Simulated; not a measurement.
# TiPd: single-point calculation

- system: TiPd (Pm-3m, 2 atoms in the cell)
- method: DFT, LDA, plane waves, PAW, no spin polarisation

The structure derives from an entry of the Crystallography Open Database. Figures and captions count atoms from 1; the log counts them from 0 in places.

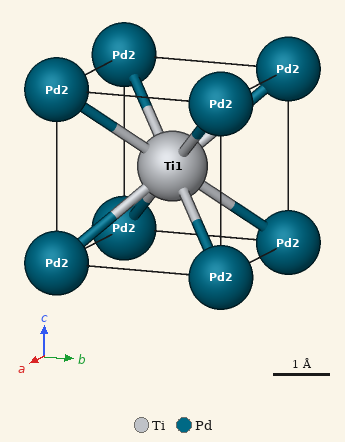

The structure (ball-and-stick view of the cell of the calculation, seen slightly off an axis; atoms are numbered from 1 in the order of the input). An atom can appear more than once, as a periodic image. Near neighbours in the periodic cell (some may lie outside the picture): Ti has 8 Pd at 2.75 Å; Pd has 8 Ti at 2.75 Å.

Results in brief

```json
{"quantity": "outcome", "value": "converged"}
{"quantity": "space group (tolerance 0.01 Å)", "value": "Pm-3m (221)"}
{"quantity": "electrons treated", "value": "30"}
{"quantity": "free energy", "value": "−9295.7885 eV"}
{"quantity": "Fermi energy", "value": "16.570 eV"}
{"quantity": "pressure", "value": "−11.59 GPa"}
{"quantity": "largest force (length of the vector)", "value": "under 0.001 eV/Å"}
{"quantity": "hardware", "value": "4 threads of Intel Xeon (Granite Rapids), 32 GiB of memory available, shared host"}
{"quantity": "peak memory", "value": "0.38 GiB"}
```

Settings chosen away from the usual ones: basis.ecutwfc = "29.4 Ry", hamiltonian.xc = "lda". Warnings of the run: the cutoff is below the recommended one.

Input
```yaml
crystal:
  lattice:
    - [3.1799989452, 0.0, 0.0]
    - [0.0, 3.1799989452, 0.0]
    - [0.0, 0.0, 3.1799989452]
  atoms:
    - { symbol: Ti, position: [0.5, 0.5, 0.5] }
    - { symbol: Pd, position: [0.0, 0.0, 0.0] }
basis:
  ecutwfc: "29.4 Ry"
  ecutrho_ratio: 4
kpoints:
  mp_grid: { grid: [10, 10, 10] }
hamiltonian:
  xc: lda
scf:
  occupations: { method: gaussian, width: 0.05 }
output:
  forces: true
  stress: true
```

Run as:
```bash
dft run input.yaml --threads 4 --pin off --max-ram 9216MiB --backend cpu --events-out ev --progress --plain --runs-dir out
```

What the program printed
```
Warning: basis.ecutwfc = 400.00737781602356 eV is below the records' recommended 420 eV, and the density's cutoff is lower with it unless basis.ecutrho_ratio is high enough to keep the records' density cutoff: compare with a run at a higher cutoff
Warning: basis.ecutrho_ratio = 4 (ecutrho = 1600.0295112640943 eV) is below the records' recommended 1680 eV
Engine: dft, x86_64-unknown-linux-gnu
Pseudopotentials: kind: paw
Pseudopotential: Ti, paw, valence charge 12, recommended cutoff 420 eV (normal), Ti.paw
Pseudopotential: Pd, paw, valence charge 18, recommended cutoff 420 eV (normal), Pd.paw
Functional definition: SPW92
  exchange = slater_x
  correlation = pw_c
Crystal: 2 atoms, lattice volume = 32.157 Å³
Basis set: ecut = 400.00737781602356 eV, 587 PW (Γ)
Bands: 19, of which v1, the nominal top of the filled ones, is band 15 counted from 1 (14 counted from 0)
Symmetry: 48 space group operations
Space group: Pm-3m (ITA 221), of the structure as read, at distance tolerance 3.2e-5 Å
k-points: 56 of 1000
Non-local potential: Ti, projectors of the file, l = 0: 3, l = 1: 2, l = 2: 3, l = 3: 1
Non-local potential: Pd, projectors of the file, l = 0: 2, l = 1: 2, l = 2: 2, l = 3: 1
PAW form: soft (Blöchl's): semilocal exchange-correlation on the pseudo side does not see the compensation charge
PAW frozen core: Ti, regenerated for the run's functional, and the local potential with it (the file was generated under x = pbe(κ = 0.804, μ = 0.2195149727645171), c = pbe(β = 0.06672455060314922))
PAW frozen core: Pd, regenerated for the run's functional, and the local potential with it (the file was generated under x = pbe(κ = 0.804, μ = 0.2195149727645171), c = pbe(β = 0.06672455060314922))
PAW one-centre angular grid: Ti, 590 points (default); XC on 64 Gauss nodes
PAW one-centre angular grid: Pd, 590 points (default); XC on 64 Gauss nodes
Initial density: superposition of atomic densities (neutral atoms: chi_scale 0, normalization atom), corrected by the library's trained network
Initial wavefunctions: pseudopotential atomic-orbital guess
Functional: x = slater, c = lda
SCF iter   1: F=—  HF=-9295.794561 eV  |F-HF|=—  |Δ(HF+E_count)|=         —  Δρ=1.04e-2  dr2=3.23e-2  ethr=1.77e-3  ⟨swp⟩=5.0  Hψ=4309  notcnv=0
preconditioner: auto → none  [insulator: Δε(μ)=0.050 eV  Ē_g=4.475 eV  σ=0.050 eV  W_gap=0.51  n_scr=6 (ndim 8)  ℏωp=24.5 eV  f_vac=0.000  D(μ)=2.00/eV (n_scr^D=18)  ε∞_Penn≈31.0]
SCF iter   2: F=—  HF=-9295.788629 eV  |F-HF|=—  |Δ(HF+E_count)|=   5.93e-3  Δρ=2.47e-3  dr2=6.95e-4  ethr=1.08e-4  ⟨swp⟩=2.2  Hψ=2123  notcnv=0  defer=8
SCF iter   3: F=—  HF=-9295.788544 eV  |F-HF|=—  |Δ(HF+E_count)|=   8.44e-5  Δρ=1.20e-3  dr2=2.01e-4  ethr=2.32e-6  ⟨swp⟩=2.1  Hψ=1530  notcnv=0  defer=8
SCF iter   4: F=—  HF=-9295.788547 eV  |F-HF|=—  |Δ(HF+E_count)|=   3.06e-6  Δρ=5.17e-4  dr2=3.14e-5  ethr=6.70e-7  ⟨swp⟩=1.0  Hψ=1057  notcnv=0  defer=8
SCF iter   5: F=—  HF=-9295.788549 eV  |F-HF|=—  |Δ(HF+E_count)|=   2.01e-6  Δρ=1.08e-4  dr2=1.49e-6  ethr=1.05e-7  ⟨swp⟩=1.1  Hψ=1135  notcnv=0  defer=8
SCF iter   6: F=-9295.788550 eV  HF=-9295.788550 eV  |F-HF|=2.28e-9  |Δ(HF+E_count)|=   6.80e-8  Δρ=1.08e-5  dr2=1.33e-8  ethr=3.33e-10  ⟨swp⟩=2.6  Hψ=4022  notcnv=0
SCF 1 converged in 6 iterations: F = -9295.788550 eV  dr2 = 1.33e-8
  greatest PAW one-centre occupation: 0.999 electrons in one spin orbital (limit 2), on the Ti atom at site 0 (counted from 0), in its partial waves of l = 0
```

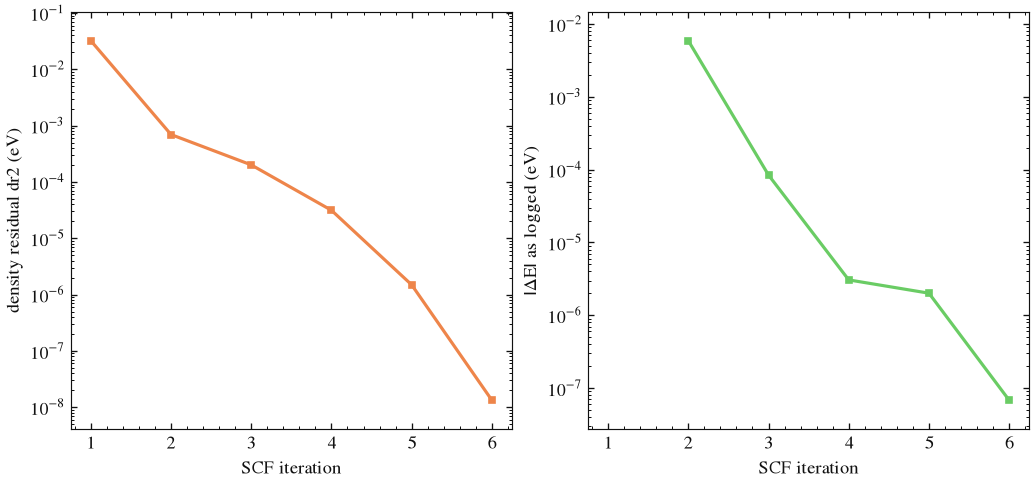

Convergence of the self-consistent field: density residual dr2 and size of the energy change against the SCF iteration. The residual falls at every step.

```
SCF converged after 6 iterations
Free energy (F): -9295.788550 eV
Harris-Foulkes:  -9295.788550 eV  (|F-HF|=2.28e-9)
Internal energy: -9295.786041 eV  (E = F + TS)
E sigma→0 (E₀):  -9295.787295 eV
Entropy (-TS):   -0.002509 eV (-1.254 meV/atom)
Fermi energy:    16.569756 eV
--- Per-component energies (eV) ---
  E_band       = -336.526653
  E_kinetic    = 784.325212
  E_local      = -2757.174520  (includes V_loc(G=0)·N_el)
  E_nonlocal   = 232.271595
  E_hartree    = 1119.708692
  E_xc         = -264.715437
  E_vxc        = -333.438763  (∫ρ·V_xc dr)
  E_paw        = -4620.452026  (= ΣΔE_a)
  E_vpaw       = -501.930241  (= ΣTr[D̂ρ^β])
  E_aug_tail   = 0.000502  (compensation charges beyond the density's cutoff)
  E_ewald      = -3790.756742
  E_core_change = 1.006684  (= ΣΔE_core)
  E_smearing   = -0.002509  (= −TS)
  E_closure    = -0.000000  (closes the sum)
  Σ components = -9295.788550   (vs F -9295.788550, Δ=0.00e0)
--- Forces (eV/Å), atoms counted from 1 ---
  atom   1  Ti    -0.00000000    -0.00000000     0.00000000
  atom   2  Pd    -0.00000000     0.00000000     0.00000000
  max |Σ_I F_I| component: 1.14e-29 eV/Å
--- Stress (GPa, compression-positive) ---
      -11.592847      -0.000000       0.000000
        0.000000     -11.592847       0.000000
        0.000000       0.000000     -11.592847
  P = ⅓ Tr σ = -11.5928 GPa (-115.928 kbar)
```

Timing: the run behind this (2 atoms in its input) took 0.42 s of wall time on 4 threads of Intel Xeon 6975P-C (Granite Rapids). The machine was shared, and the program was a development build.
